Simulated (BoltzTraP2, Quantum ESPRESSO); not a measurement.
## BN: band edges, effective masses and transport

How do electrons and holes move in BN? Find the band edges, their curvature and the transport coefficients against doping.

Program: Quantum ESPRESSO 7.5. Level of theory: DFT LDA, scalar-relativistic, plane waves, PseudoDojo norm-conserving pseudopotentials. Results are calculated unless marked as measured.

**1. The structure**

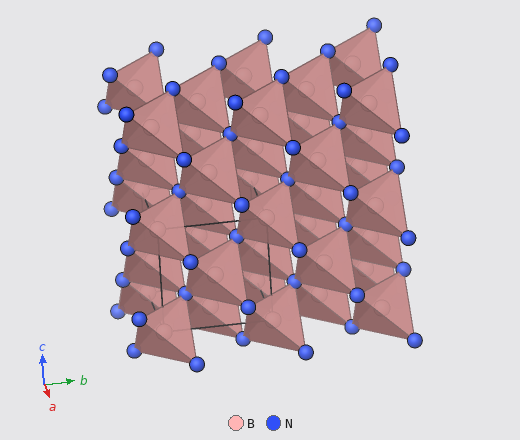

The starting structure, seen slightly off an axis (boron pink, nitrogen blue). 1×2×2 cells are drawn. This picture shows the conventional cell, with its axes. Some periodic images of atoms are drawn too.

**2. A first look on a coarse mesh**

A coarse mesh with broad smearing shows cheaply whether there is a gap and how far the cell is from rest. The later settings follow from it.

File probe.in:

```
&control
   calculation = 'scf'
   prefix = 'x'
   outdir = './tmp'
   pseudo_dir = './pseudo'
   tprnfor = .true.
   tstress = .true.
   verbosity = 'high'
/
&system
   ibrav = 0
   nat = 2
   ntyp = 2
   ecutwfc = 84.0
   occupations = 'smearing'
   smearing = 'gaussian'
   degauss = 0.01
/
&electrons
   conv_thr = 1.0d-07
   mixing_beta = 0.7
   electron_maxstep = 100
/
ATOMIC_SPECIES
 B      10.8100  B.upf
 N      14.0070  N.upf
CELL_PARAMETERS angstrom
     0.000000000    1.813001000    1.813001000
     1.813001000    0.000000000    1.813001000
     1.813001000    1.813001000    0.000000000
ATOMIC_POSITIONS crystal
 B      0.000000000   0.000000000   0.000000000
 N      0.250000000   0.250000000   0.250000000
K_POINTS automatic
 8 8 8 0 0 0
```

The run is started by

```console
$ OMP_NUM_THREADS=1 mpirun -n 8 pw.x -nk 8 -in probe.in > probe.out
```

The log of the run:

```text
Program PWSCF v.7.5

     This program is part of the open-source Quantum ESPRESSO suite
     for quantum simulation of materials; please cite
         "P. Giannozzi et al., J. Phys.:Condens. Matter 21 395502 (2009);
         "P. Giannozzi et al., J. Phys.:Condens. Matter 29 465901 (2017);
         "P. Giannozzi et al., J. Chem. Phys. 152 154105 (2020);
     in publications or presentations arising from this work. More details at

     Message from routine setup:
     using ibrav=0 with symmetry is DISCOURAGED, use correct ibrav instead

     G-vector sticks info
     --------------------
     sticks:   dense  smooth     PW     G-vecs:    dense   smooth      PW
     Sum         547     547    163                 8363     8363    1459

     Using Slab Decomposition

     bravais-lattice index     =            0
     lattice parameter (alat)  =       4.8452  a.u.
     unit-cell volume          =      80.4305 (a.u.)^3
     number of atoms/cell      =            2
     number of atomic types    =            2
     number of electrons       =         8.00
     number of Kohn-Sham states=            8
     kinetic-energy cutoff     =      84.0000  Ry
     charge density cutoff     =     336.0000  Ry
     scf convergence threshold =      1.0E-07
     mixing beta               =       0.7000
     number of iterations used =            8  plain     mixing
     Exchange-correlation= SLA  PW   NOGX NOGC
                           (   1   4   0   0   0   0   0)

     celldm(1)=   4.845202  celldm(2)=   0.000000  celldm(3)=   0.000000
     celldm(4)=   0.000000  celldm(5)=   0.000000  celldm(6)=   0.000000

     crystal axes: (cart. coord. in units of alat)
               a(1) = (   0.000000   0.707107   0.707107 )
               a(2) = (   0.707107   0.000000   0.707107 )
               a(3) = (   0.707107   0.707107   0.000000 )

     reciprocal axes: (cart. coord. in units 2 pi/alat)
               b(1) = ( -0.707107  0.707107  0.707107 )
               b(2) = (  0.707107 -0.707107  0.707107 )
               b(3) = (  0.707107  0.707107 -0.707107 )

     PseudoPot. # 1 for B  read from file:
     ./pseudo/B.upf
     Pseudo is Norm-conserving + core correction, Zval =  3.0
     Using radial grid of 1498 points,  4 beta functions with:
                l(1) =   0
                l(2) =   0
                l(3) =   1
                l(4) =   1

     PseudoPot. # 2 for N  read from file:
     ./pseudo/N.upf
     Pseudo is Norm-conserving + core correction, Zval =  5.0
     Using radial grid of 1058 points,  4 beta functions with:
                l(1) =   0
                l(2) =   0
                l(3) =   1
                l(4) =   1

     atomic species   valence    mass     pseudopotential
     B                 3.00    10.81000     B ( 1.00)
     N                 5.00    14.00700     N ( 1.00)

     24 Sym. Ops. (no inversion) found

                                    s                        frac. trans.

      isym =  1     identity

 cryst.   s( 1) = (     1          0          0      )
                  (     0          1          0      )
                  (     0          0          1      )

 cart.    s( 1) = (  1.0000000 -0.0000000  0.0000000 )
                  ( -0.0000000  1.0000000  0.0000000 )
                  ( -0.0000000  0.0000000  1.0000000 )

      isym =  2     180 deg rotation - cart. axis [0,0,1]

 cryst.   s( 2) = (     0          1         -1      )
                  (     1          0         -1      )
                  (     0          0         -1      )

 cart.    s( 2) = ( -1.0000000  0.0000000  0.0000000 )
                  (  0.0000000 -1.0000000  0.0000000 )
                  (  0.0000000 -0.0000000  1.0000000 )

      isym =  3     180 deg rotation - cart. axis [0,1,0]

 cryst.   s( 3) = (     0         -1          1      )
                  (     0         -1          0      )
                  (     1         -1          0      )

 cart.    s( 3) = ( -1.0000000 -0.0000000 -0.0000000 )
                  (  0.0000000  1.0000000 -0.0000000 )
                  (  0.0000000  0.0000000 -1.0000000 )

      isym =  4     180 deg rotation - cart. axis [1,0,0]

 cryst.   s( 4) = (    -1          0          0      )
                  (    -1          0          1      )
                  (    -1          1          0      )

 cart.    s( 4) = (  1.0000000  0.0000000 -0.0000000 )
                  ( -0.0000000 -1.0000000 -0.0000000 )
                  ( -0.0000000 -0.0000000 -1.0000000 )

      isym =  5     120 deg rotation - cart. axis [-1,-1,-1]

 cryst.   s( 5) = (     0          0          1      )
[...]
cart.    s( 5) = (  0.0000000  1.0000000 -0.0000000 )
[...]
isym =  6     120 deg rotation - cart. axis [-1,1,1]

 cryst.   s( 6) = (     1         -1          0      )
[...]
cart.    s( 6) = ( -0.0000000 -1.0000000 -0.0000000 )
[...]
isym =  7     120 deg rotation - cart. axis [1,1,-1]

 cryst.   s( 7) = (    -1          1          0      )
[...]
cart.    s( 7) = ( -0.0000000  1.0000000  0.0000000 )
[...]
isym =  8     120 deg rotation - cart. axis [1,-1,1]

 cryst.   s( 8) = (     0          0         -1      )
[...]
cart.    s( 8) = (  0.0000000 -1.0000000  0.0000000 )
[...]
isym =  9     120 deg rotation - cart. axis [1,1,1]

 cryst.   s( 9) = (     0          1          0      )
[...]
cart.    s( 9) = ( -0.0000000  0.0000000  1.0000000 )
[...]
isym = 10     120 deg rotation - cart. axis [-1,1,-1]

 cryst.   s(10) = (    -1          0          1      )
[...]
cart.    s(10) = (  0.0000000 -0.0000000  1.0000000 )
[...]
isym = 11     120 deg rotation - cart. axis [1,-1,-1]

 cryst.   s(11) = (     1          0         -1      )
[...]
cart.    s(11) = (  0.0000000  0.0000000 -1.0000000 )
[...]
isym = 12     120 deg rotation - cart. axis [-1,-1,1]

 cryst.   s(12) = (     0         -1          0      )
[...]
cart.    s(12) = ( -0.0000000 -0.0000000 -1.0000000 )
[...]
isym = 13     inv. 180 deg rotation - cart. axis [1,1,0]

 cryst.   s(13) = (     1          0         -1      )
[...]
cart.    s(13) = (  0.0000000 -1.0000000  0.0000000 )
[...]
isym = 14     inv. 180 deg rotation - cart. axis [1,-1,0]

[...]
k = 0.3536 0.1768-0.1768 (  1047 PWs)   bands (ev):

    -6.3584   3.1879   8.2577   8.5133  19.6821  22.2260  22.7269  24.4806

     occupation numbers
     1.0000   1.0000   1.0000   1.0000   0.0000   0.0000   0.0000   0.0000

          k =-0.2652-0.4419 0.4419 (  1045 PWs)   bands (ev):

[...]
occupation numbers
[...]
k =-0.1768-0.3536 0.3536 (  1040 PWs)   bands (ev):

[...]
occupation numbers
[...]
k =-0.0884-0.2652 0.2652 (  1045 PWs)   bands (ev):

[...]
occupation numbers
[...]
k = 0.0000-0.1768 0.1768 (  1029 PWs)   bands (ev):

[...]
occupation numbers
[...]
k = 0.3536 0.0000 0.0000 (  1022 PWs)   bands (ev):

[...]
occupation numbers
[...]
k = 0.4419 0.0884-0.0884 (  1043 PWs)   bands (ev):

[...]
occupation numbers
[...]
k =-0.1768-0.5303 0.5303 (  1051 PWs)   bands (ev):

[...]
occupation numbers
[...]
k =-0.0884-0.4419 0.4419 (  1056 PWs)   bands (ev):

[...]
occupation numbers
[...]
k = 0.0000-0.3536 0.3536 (  1049 PWs)   bands (ev):

[...]
k = 0.5303-0.0000 0.0000 (  1034 PWs)   bands (ev):

[...]
k =-0.0884-0.6187 0.6187 (  1047 PWs)   bands (ev):

[...]
k = 0.0000-0.5303 0.5303 (  1043 PWs)   bands (ev):

[...]
k =-0.7071 0.0000 0.0000 (  1034 PWs)   bands (ev):

[...]
k = 0.3536 0.1768 0.0000 (  1046 PWs)   bands (ev):

[...]
occupation numbers
[...]
k =-0.2652-0.4419 0.6187 (  1049 PWs)   bands (ev):

[...]
occupation numbers
[...]
k =-0.1768-0.3536 0.5303 (  1058 PWs)   bands (ev):

[...]
occupation numbers
[...]
k =-0.1768-0.5303 0.7071 (  1051 PWs)   bands (ev):

[...]
occupation numbers
[...]
k =-0.0884-0.4419 0.6187 (  1050 PWs)   bands (ev):

    -3.6567   2.4107   4.2346   5.9021  18.9807  23.5243  24.7527  27.1525

     occupation numbers
     1.0000   1.0000   1.0000   1.0000   0.0000   0.0000   0.0000   0.0000

          k = 0.0000-0.3536 0.5303 (  1054 PWs)   bands (ev):

    -3.9803   2.5459   3.9845   6.6661  19.9956  22.7811  25.2506  26.9700

     occupation numbers
     1.0000   1.0000   1.0000   1.0000   0.0000   0.0000   0.0000   0.0000

          k =-0.7071 0.1768-0.0000 (  1046 PWs)   bands (ev):

    -3.4253   2.3553   5.0069   5.0848  17.2012  21.5943  26.7194  27.8652

     occupation numbers
     1.0000   1.0000   1.0000   1.0000   0.0000   0.0000   0.0000   0.0000

          k =-0.7071 0.3536 0.0000 (  1048 PWs)   bands (ev):

    -3.2549   3.2952   3.8075   4.2653  20.2037  23.9214  25.0622  25.2975

     occupation numbers
     1.0000   1.0000   1.0000   1.0000   0.0000   0.0000   0.0000   0.0000

     the Fermi energy is    14.5874 ev

!    total energy              =     -26.85054111 Ry
     estimated scf accuracy    <       0.00000002 Ry
     smearing contrib. (-TS)   =      -0.00000000 Ry
     internal energy E=F+TS    =     -26.85054111 Ry

     The total energy is F=E-TS. E is the sum of the following terms:
     one-electron contribution =       4.53473457 Ry
     hartree contribution      =       3.56255524 Ry
     xc contribution           =      -8.68696811 Ry
     ewald contribution        =     -26.26086280 Ry

     convergence has been achieved in   6 iterations

     Forces acting on atoms (cartesian axes, Ry/au):

     atom    1 type  1   force =    -0.00000000    0.00000000   -0.00000000
     atom    2 type  2   force =    -0.00000000    0.00000000   -0.00000000
     The non-local contrib.  to forces
     atom    1 type  1   force =     0.00000000    0.00000000   -0.00000000
     atom    2 type  2   force =     0.00000000   -0.00000000   -0.00000000
     The ionic contribution  to forces
     atom    1 type  1   force =     0.00000000    0.00000000    0.00000000
     atom    2 type  2   force =     0.00000000    0.00000000   -0.00000000
     The local contribution  to forces
     atom    1 type  1   force =    -0.00000000   -0.00000000    0.00000000
     atom    2 type  2   force =     0.00000000    0.00000000    0.00000000
     The core correction contribution to forces
     atom    1 type  1   force =    -0.00000000    0.00000000   -0.00000000
     atom    2 type  2   force =    -0.00000000   -0.00000000    0.00000000
     The Hubbard contrib.    to forces
     atom    1 type  1   force =     0.00000000    0.00000000    0.00000000
     atom    2 type  2   force =     0.00000000    0.00000000    0.00000000
     The SCF correction term to forces
     atom    1 type  1   force =    -0.00000000   -0.00000000    0.00000000
     atom    2 type  2   force =     0.00000000   -0.00000000   -0.00000000

     Total force =     0.000000     Total SCF correction =     0.000000

     Computing stress (Cartesian axis) and pressure

          total   stress  (Ry/bohr**3)                   (kbar)     P=     -139.19
  -0.00094621   0.00000000   0.00000000         -139.19        0.00        0.00
   0.00000000  -0.00094621   0.00000000            0.00     -139.19        0.00
   0.00000000   0.00000000  -0.00094621            0.00        0.00     -139.19

     kinetic stress (kbar)  22971.36      0.00      0.00
                                0.00  22971.36      0.00
                                0.00      0.00  22971.36

     local   stress (kbar)   -647.55      0.00      0.00
                                0.00   -647.55      0.00
                                0.00      0.00   -647.55

     nonloc. stress (kbar)  -3930.78      0.00      0.00
                                0.00  -3930.78     -0.00
                                0.00     -0.00  -3930.78

     hartree stress (kbar)   2171.94      0.00     -0.00
                                0.00   2171.94     -0.00
                               -0.00     -0.00   2171.94

     exc-cor stress (kbar)  -2221.70      0.00      0.00
                                0.00  -2221.70      0.00
                                0.00      0.00  -2221.70

     corecor stress (kbar)  -2472.34     -0.00      0.00
                               -0.00  -2472.34      0.00
                                0.00      0.00  -2472.34

     ewald   stress (kbar) -16010.12      0.00      0.00
                                0.00 -16010.12      0.00
                                0.00      0.00 -16010.12

     hubbard stress (kbar)      0.00      0.00      0.00
                                0.00      0.00      0.00
                                0.00      0.00      0.00

     DFT-D   stress (kbar)      0.00      0.00      0.00
[...]
XDM     stress (kbar)      0.00      0.00      0.00
[...]
dft-nl  stress (kbar)      0.00      0.00      0.00
                                0.00      0.00      0.00
                                0.00      0.00      0.00

     TS-vdW  stress (kbar)      0.00      0.00      0.00
                                0.00      0.00      0.00
                                0.00      0.00      0.00

     MDB     stress (kbar)      0.00      0.00      0.00
                                0.00      0.00      0.00
                                0.00      0.00      0.00

     3D-RISM stress (kbar)      0.00      0.00      0.00
                                0.00      0.00      0.00
                                0.00      0.00      0.00

     Writing all to output data dir ./tmp/x.save/ :
     XML data file, charge density, pseudopotentials, collected wavefunctions

   JOB DONE.
```

Elapsed: 1.1 s, on 8 MPI ranks of Arm Neoverse V2, shared host; peak memory 0.08 GiB; 8.3 s of CPU time.

A gap read on the k-mesh alone can miss the band edges.

Numbers from this step:

```
free energy                  : -365.3202 eV
energy per atom              : -182.6601 eV
volume per atom              : 5.959 Å³
pressure                     : -13.92 GPa
gap on the ground-state mesh : 4.406 eV
```

The cell starts stretched (-13.9 GPa), and the mesh shows a gap of 4.41 eV.

[end of part 1 of 4]

[Launcher and loader lines and one remark on files are left out of these logs.]

[Logs are printed without paths, hosts, clocks, repeated set-up lines and the standing remarks that a program may print on its own settings, such as how far it seeks lower states.]

[Hosts, paths, dates, database ids (printed as entryN), source tags and the programs' standing remarks are cut or masked in the printed files.]
